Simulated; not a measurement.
**AlBeH₂ (doublet): one geometry, many settings at twist about Al1–Be2 = 14.0°**

What do other methods and options give for AlBeH₂ (doublet) at this geometry, and how long do they take?

Computed with an electronic-structure code, Gaussian basis. Level: the settings change from run to run.

12 further runs of the same task are left out: 10 that didn't finish, 2 set aside as unsound or not needed. Runs told in other sessions of the task aren't counted.

## Step 1: The geometry

The geometry derives from a PBE0/def2-TZVP stationary point (not a proven minimum). One half is turned about the bond named; the halves are rigid.

4 atoms, charge 0, spin multiplicity 2.

Atoms are counted from 1 here; the program's logs count them from 0.

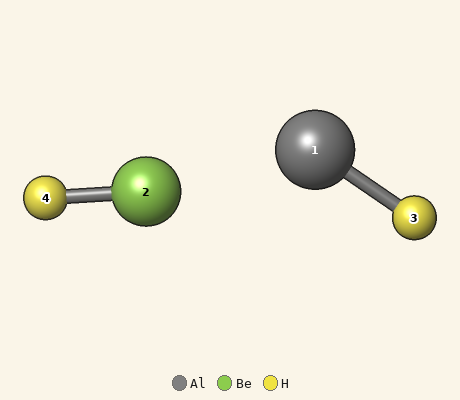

The structure; aluminium grey, beryllium green, hydrogen yellow; atoms are numbered from 1 in the order of the file.

## Step 2: HF (ROHF)/6-31G*

File in.yaml:

```yaml
crystal:
  periodic: [false, false, false]
  atoms:
    - {symbol: Al, position_ang: [0.001562, -0.087429, 0.612472]}
    - {symbol: Be, position_ang: [0.001562, 0.145325, -1.694744]}
    - {symbol: H, position_ang: [0.001562, 0.997998, 1.792066]}
    - {symbol: H, position_ang: [-0.057342, 0.043012, -3.034304]}
basis:
  gaussian: {orbitals: "6-31G*"}
magnetization: {spin_polarized: false, initial_magnetization: 1}
hamiltonian: {xc: hf}
output: {forces: true, orbitals: {seedname: orbitals}}
```

Launch:

```console
$ dft run in.yaml --threads 1 --pin off --events-out ev --progress --plain --max-ram 2393MiB
```

Output:

```text
Functional definition: HF
  name "HF"
  cite "Fock, Z. Phys. 61, 126 (1930) doi:10.1007/BF01340294"
  parent pbe
  exchange = exact_x
  correlation = 0
369 factors; integrals over basis functions are off by at most 1.2e-3 eV
mean field evaluation 1: about -7009.3636 eV, gradient 9.6e0 eV
mean field evaluation 2: about -7009.4551 eV, gradient 9.9e0 eV
mean field evaluation 4: about -7010.5194 eV, gradient 7.3e-1 eV
mean field evaluation 8: about -7010.5317 eV, gradient 2.8e-1 eV
mean field evaluation 16: about -7009.1224 eV, gradient 6.7e0 eV
mean field evaluation 32: about -7009.3552 eV, gradient 6.0e0 eV
mean field evaluation 64: about -7010.5325 eV, gradient 2.9e-1 eV
mean field -7010.53632433 eV, -257.6324580069 hartree, gradient 9.1e-6 eV, S^2 0.750000; 2 other end points of the search recorded, 0 dependent functions left out
the calculation of the forces begins
reference -7010.53632433 eV, -257.6324580069 hartree; 10, 9 occupied and 28, 29 virtual orbitals, 369 factors
Total energy: -7010.53632433 eV, -257.6324580069 hartree
Atom 0 at     0.001562    -0.087429     0.612472 Å, force     0.014010    -0.051182     0.363498 eV/Å
Atom 1 at     0.001562     0.145325    -1.694744 Å, force    -0.055726    -0.016464    -0.325019 eV/Å
Atom 2 at     0.001562     0.997998     1.792066 Å, force     0.004210     0.008037    -0.093454 eV/Å
Atom 3 at    -0.057342     0.043012    -3.034304 Å, force     0.037506     0.059609     0.054974 eV/Å
Dipole moment:     0.020144     0.025432    -0.055147 e Å
```

Wall time 0.3 s (1 thread of INTEL XEON PLATINUM 8581C at 2.30GHz, shared host).

## Step 3: CASCI(7,6)/6-31G

in.yaml: that of step 2 with these lines changed.

```diff
@@ -8,5 +8,6 @@
 basis:
-  gaussian: {orbitals: "6-31G*"}
+  gaussian: {orbitals: 6-31G}
 magnetization: {spin_polarized: false, initial_magnetization: 1}
-hamiltonian: {xc: hf}
-output: {forces: true, orbitals: {seedname: orbitals}}
+correlation: {active_space: {window: {electrons: 7, orbitals: 6}, fixed_orbitals: true}}
+scf: {lower_state_search: off}
+output: {forces: true}
```

Same command.

Output (excerpt; [...] marks lines left out):

```text
Functional definition: HF
  name "HF"
  cite "Fock, Z. Phys. 61, 126 (1930) doi:10.1007/BF01340294"
  parent pbe
[...]
327 factors; integrals over basis functions are off by at most 2.0e-4 eV
[...]
mean field -7010.08320007 eV, -257.6158059977 hartree, gradient 1.7e-6 eV, S^2 0.750000; 0 other end points of the search recorded, 0 dependent functions left out
reference -7010.08320007 eV, -257.6158059977 hartree; 10, 9 occupied and 16, 17 virtual orbitals, 327 factors
state -7010.28509056 eV, -257.6232253362 hartree
[...]
Total energy: -7010.28509056 eV, -257.6232253362 hartree
Atom 0 at     0.001562    -0.087429     0.612472 Å, force     0.014525    -0.171050     0.014118 eV/Å
Atom 1 at     0.001562     0.145325    -1.694744 Å, force    -0.054890    -0.063116    -0.181889 eV/Å
Atom 2 at     0.001562     0.997998     1.792066 Å, force     0.004185     0.174511     0.161654 eV/Å
Atom 3 at    -0.057342     0.043012    -3.034304 Å, force     0.036180     0.059655     0.006116 eV/Å
Dipole moment:     0.020031     0.008889    -0.007511 e Å
Checks for a lower state left out: starts, cluster_reference, orbital_swaps, neighbouring_geometries, increment
```

Run time: 0.24 s. Hardware: 1 thread of INTEL XEON PLATINUM 8581C at 2.30GHz, shared host.

From the report: 300 determinants; active occupations 2.00, 2.00, 1.98, 1.00, 0.01, 0.01.

## Step 4: MP2 on ROHF/cc-pVDZ

in.yaml: that of step 3 with these lines changed.

```diff
@@ -8,6 +8,4 @@
 basis:
-  gaussian: {orbitals: 6-31G}
+  gaussian: {orbitals: cc-pVDZ}
 magnetization: {spin_polarized: false, initial_magnetization: 1}
-correlation: {active_space: {window: {electrons: 7, orbitals: 6}, fixed_orbitals: true}}
-scf: {lower_state_search: off}
-output: {forces: true}
+correlation: {method: mp2, electrons: all}
```

Same command.

Output:

```text
Functional definition: HF
  name "HF"
  cite "Fock, Z. Phys. 61, 126 (1930) doi:10.1007/BF01340294"
  parent pbe
  exchange = exact_x
  correlation = 0
398 factors; integrals over basis functions are off by at most 1.1e-3 eV
mean field evaluation 1: about -7009.8865 eV, gradient 9.6e0 eV
mean field evaluation 2: about -7009.9424 eV, gradient 9.7e0 eV
mean field evaluation 4: about -7010.9655 eV, gradient 7.1e-1 eV
mean field evaluation 8: about -7010.9873 eV, gradient 1.5e-1 eV
mean field evaluation 16: about -7009.5029 eV, gradient 7.1e0 eV
mean field evaluation 32: about -7010.9866 eV, gradient 1.5e-1 eV
mean field -7010.98849757 eV, -257.6490750670 hartree, gradient 2.2e-6 eV, S^2 0.750000; 4 other end points of the search recorded, 0 dependent functions left out
mean field evaluation 64: about -7011.0575 eV, gradient 5.1e-1 eV
reference -7010.98849757 eV, -257.6490750670 hartree; 10, 9 occupied and 32, 33 virtual orbitals, 398 factors
second order -2.52724681 eV of doubles, -0.03410272 eV of singles
Total energy: -7013.54984710 eV, -257.7432029261 hartree
```

It took 0.45 s on 1 thread of INTEL XEON PLATINUM 8581C at 2.30GHz, shared host.

## Step 5: MRCISD+Q(relaxed)(3,4)/STO-3G

in.yaml: that of step 4 with these lines changed.

```diff
@@ -8,4 +8,6 @@
 basis:
-  gaussian: {orbitals: cc-pVDZ}
+  gaussian: {orbitals: STO-3G}
 magnetization: {spin_polarized: false, initial_magnetization: 1}
-correlation: {method: mp2, electrons: all}
+correlation: {method: fic_mrcisd_q_relaxed, electrons: all, active_space: {window: {electrons: 3, orbitals: 4}}}
+accuracy: high
+scf: {lower_state_search: full}
```

Launched as before.

Output (excerpt; [...] marks lines left out):

```text
Functional definition: HF
  name "HF"
  cite "Fock, Z. Phys. 61, 126 (1930) doi:10.1007/BF01340294"
  parent pbe
[...]
260 factors; integrals over basis functions are off by at most 2.6e-9 eV
[...]
mean field -6925.74865285 eV, -254.5165685511 hartree, gradient 1.5e-8 eV, S^2 0.750000; 6 other end points of the search recorded, 0 dependent functions left out
reference -6925.74865285 eV, -254.5165685511 hartree; 10, 9 occupied and 6, 7 virtual orbitals, 260 factors
state -6926.26461150 eV, -254.5355296818 hartree
contracted CI cycle   1: correlation 0.00000000 eV, 0.0000000000 hartree, residual 8.91e0 eV
contracted CI cycle   2: correlation -1.36497616 eV, -0.0501619488 hartree, residual 2.99e0 eV
contracted CI cycle   3: correlation -1.47397719 eV, -0.0541676626 hartree, residual 7.50e-1 eV
contracted CI cycle   4: correlation -1.48549461 eV, -0.0545909201 hartree, residual 3.35e-1 eV
[...]
contracted CI cycle  11: correlation -1.47364655 eV, -0.0541555117 hartree, residual 1.11e-3 eV
contracted CI cycle  12: correlation -1.47364659 eV, -0.0541555134 hartree, residual 6.50e-4 eV
contracted CI cycle  13: correlation -1.47364661 eV, -0.0541555140 hartree, residual 4.22e-4 eV
contracted CI cycle  14: correlation -1.47364661 eV, -0.0541555142 hartree, residual 2.08e-4 eV
contracted CI cycle  15: correlation -1.47364662 eV, -0.0541555142 hartree, residual 1.08e-4 eV
contracted CI cycle  16: correlation -1.47364662 eV, -0.0541555142 hartree, residual 5.26e-5 eV
contracted CI cycle  17: correlation -1.47364662 eV, -0.0541555142 hartree, residual 2.17e-5 eV
state -6926.24647579 eV, -254.5348632067 hartree; corrected -6927.83464510 eV, -254.5932273524 hartree
state -6926.24647579 eV, -254.5348632067 hartree; corrected -6927.83464510 eV, -254.5932273524 hartree
WARN: the results are in doubt because another end's mean lies 0.018 eV lower, and its corrected mean 0.009 eV higher
Total energy: -6927.83464510 eV, -254.5932273524 hartree
In doubt: another end's mean lies 0.018 eV lower, and its corrected mean 0.009 eV higher
```

Wall time 0.9 s (1 thread of INTEL XEON PLATINUM 8581C at 2.30GHz, shared host).

From the report: 24 determinants; active occupations 1.97, 1.00, 0.03, 0.00. The program marks this result as in doubt; its last lines say why.

## Step 6: NEVPT2(5,7)/6-31G

File in.yaml:

```yaml
crystal:
  periodic: [false, false, false]
  atoms:
    - {symbol: Al, position_ang: [0.001562, -0.087429, 0.612472]}
    - {symbol: Be, position_ang: [0.001562, 0.145325, -1.694744]}
    - {symbol: H, position_ang: [0.001562, 0.997998, 1.792066]}
    - {symbol: H, position_ang: [-0.057342, 0.043012, -3.034304]}
basis:
  gaussian: {orbitals: 6-31G}
magnetization: {spin_polarized: false, initial_magnetization: 1}
correlation: {method: sc_nevpt2, electrons: valence, active_space: {window: {electrons: 5, orbitals: 7}, states: [{multiplicity: 2, weights: [1, 1]}]}}
output: {forces: true}
```

Launched as before.

Output (excerpt; [...] marks lines left out):

```text
Functional definition: HF
  name "HF"
  cite "Fock, Z. Phys. 61, 126 (1930) doi:10.1007/BF01340294"
  parent pbe
[...]
542 factors; integrals over basis functions are off by at most 2.5e-7 eV
[...]
mean field -7010.08324617 eV, -257.6158076917 hartree, gradient 1.7e-6 eV, S^2 0.750000; 4 other end points of the search recorded, 0 dependent functions left out
reference -7010.08324617 eV, -257.6158076917 hartree; 10, 9 occupied and 16, 17 virtual orbitals, 542 factors
state -7010.91087257 eV, -257.6462224007 hartree
state -7010.37169290 eV, -257.6264079134 hartree
state -7010.91087257 eV, -257.6462224007 hartree; corrected -7011.68141062 eV, -257.6745391520 hartree
state -7010.37169290 eV, -257.6264079134 hartree; corrected -7011.09374981 eV, -257.6529430154 hartree
state -7010.65389888 eV, -257.6367787919 hartree
state -7009.95126881 eV, -257.6109576132 hartree
state -7010.65389888 eV, -257.6367787919 hartree; corrected -7011.57759240 eV, -257.6707239027 hartree
state -7009.95126881 eV, -257.6109576132 hartree; corrected -7010.91235670 eV, -257.6462769418 hartree
state -7010.91087257 eV, -257.6462224007 hartree; corrected -7011.68141062 eV, -257.6745391520 hartree
state -7010.37169290 eV, -257.6264079134 hartree; corrected -7011.09374981 eV, -257.6529430154 hartree
[...]
Total energy: -7011.38758022 eV, -257.6637410837 hartree
Atom 0 at     0.001562    -0.087429     0.612472 Å, force     0.018430     0.183516    -0.525644 eV/Å
Atom 1 at     0.001562     0.145325    -1.694744 Å, force    -0.043174    -0.427637     0.008063 eV/Å
Atom 2 at     0.001562     0.997998     1.792066 Å, force    -0.000962     0.112716     0.597927 eV/Å
Atom 3 at    -0.057342     0.043012    -3.034304 Å, force     0.025706     0.131405    -0.080346 eV/Å
Dipole moment:     0.013817    -0.067835     0.102270 e Å
```

Run time: 3.7 s. Hardware: 1 thread of INTEL XEON PLATINUM 8581C at 2.30GHz, shared host.

From the report: 735 determinants; active occupations (of the averaged states) 1.96, 1.95, 0.52, 0.50, 0.03, 0.02, 0.01.

## Step 7: CCSD(T) on UHF/cc-pVDZ

File in.yaml:

```yaml
crystal:
  periodic: [false, false, false]
  atoms:
    - {symbol: Al, position_ang: [0.001562, -0.087429, 0.612472]}
    - {symbol: Be, position_ang: [0.001562, 0.145325, -1.694744]}
    - {symbol: H, position_ang: [0.001562, 0.997998, 1.792066]}
    - {symbol: H, position_ang: [-0.057342, 0.043012, -3.034304]}
basis:
  gaussian: {orbitals: cc-pVDZ}
magnetization: {spin_polarized: true, initial_magnetization: 1}
correlation: {method: ccsd_t, electrons: valence}
accuracy: high
output: {forces: true}
```

The command is unchanged.

Output (excerpt; [...] marks lines left out):

```text
Functional definition: HF
  name "HF"
  cite "Fock, Z. Phys. 61, 126 (1930) doi:10.1007/BF01340294"
  parent pbe
[...]
849 factors; integrals over basis functions are off by at most 3.8e-9 eV
[...]
mean field -7011.07745618 eV, -257.6523442357 hartree, gradient 2.5e-8 eV, S^2 0.783165; 9 other end points of the search recorded, 0 dependent functions left out
determinant -7011.07745618 eV, -257.6523442357 hartree, with singles and doubles -7014.25536374 eV, -257.7691301842 hartree
determinant -7010.26354191 eV, -257.6224334381 hartree, with singles and doubles -7013.56630751 eV, -257.7438078348 hartree
determinant -7007.99507458 eV, -257.5390688013 hartree, with singles and doubles -7011.46466532 eV, -257.6665739092 hartree
determinant -7007.80022431 eV, -257.5319081857 hartree, with singles and doubles -7011.09764537 eV, -257.6530861745 hartree
5 core orbitals not correlated, not the lowest: weight in the atoms' cores, before any rotation towards them, 1.000 or more for the frozen orbitals, at most 0.000 for the correlated occupied ones
reference -7011.07745618 eV, -257.6523442357 hartree; 5, 4 occupied and 32, 33 virtual orbitals, 849 factors
second order -2.34178767 eV of doubles, -0.00000000 eV of singles
cycle   1  -3.17777222 eV  change    1.4e-4 eV  update   1.2e-3
[...]
cycle  26  -3.17813622 eV  change   1.5e-11 eV  update   1.1e-9
perturbative correction -0.06437639 eV, -0.0023657886 hartree
[...]
Total energy: -7014.31996878 eV, -257.7715043760 hartree
Atom 0 at     0.001562    -0.087429     0.612472 Å, force     0.009536    -0.057118     0.091203 eV/Å
Atom 1 at     0.001562     0.145325    -1.694744 Å, force    -0.043988     0.002499    -0.092085 eV/Å
Atom 2 at     0.001562     0.997998     1.792066 Å, force     0.005298     0.042995     0.025005 eV/Å
Atom 3 at    -0.057342     0.043012    -3.034304 Å, force     0.029154     0.011624    -0.024123 eV/Å
Dipole moment:     0.018503    -0.008491     0.042390 e Å
```

It took 5.5 s on 1 thread of INTEL XEON PLATINUM 8581C at 2.30GHz, shared host.

From the report: ⟨S²⟩ of the determinant 0.783 (pure doublet: 0.75); correlation -3.2425 eV; T1 0.020; largest double amplitude 0.05.

## Step 8: The runs in one table

Where basis and cores are those of an earlier FCI/6-31G run (-7012.0449 eV), and the records show the same count of frozen orbitals and kind of state, the miss against it is given; a blank cell means that this couldn't be shown. † marks a result that the program doubts.

| level | correlated | functions | energy (eV) | from FCI (meV) | time |
| --- | --- | --- | --- | --- | --- |
| HF (ROHF)/6-31G* |  | 38 | -7010.5363 |  | 0.3 s |
| CASCI(7,6)/6-31G |  | 26 | -7010.2851 | 1759.8 | 0.24 s |
| MP2 on ROHF/cc-pVDZ | all | 42 | -7013.5498 |  | 0.45 s |
| MRCISD+Q(relaxed)(3,4)/STO-3G † | all | 16 | -6927.8346 |  | 0.9 s |
| NEVPT2(5,7)/6-31G (mean of several states) | valence | 26 | -7011.3876 |  | 3.7 s |
| CCSD(T) on UHF/cc-pVDZ | valence | 42 | -7014.3200 |  | 5.5 s |

## Step 9: Results

| quantity | value |
| --- | --- |
| runs | 6 |
| quickest | CASCI(7,6)/6-31G, 0.24 s |
| slowest | CCSD(T) on UHF/cc-pVDZ, 5.5 s |

In words: Total energies in different bases, with other cores or another treatment of relativity can't be set against each other. CCSD(T) on UHF/cc-pVDZ took 23 times as long as CASCI(7,6)/6-31G; the jobs differ in more than the method. Hartree-Fock, CASSCF and CASCI lack dynamic correlation by design.

Hardware for the timed runs behind this: one thread of Intel Xeon Platinum 8581C. The machines were shared with other jobs. The program was a development build.
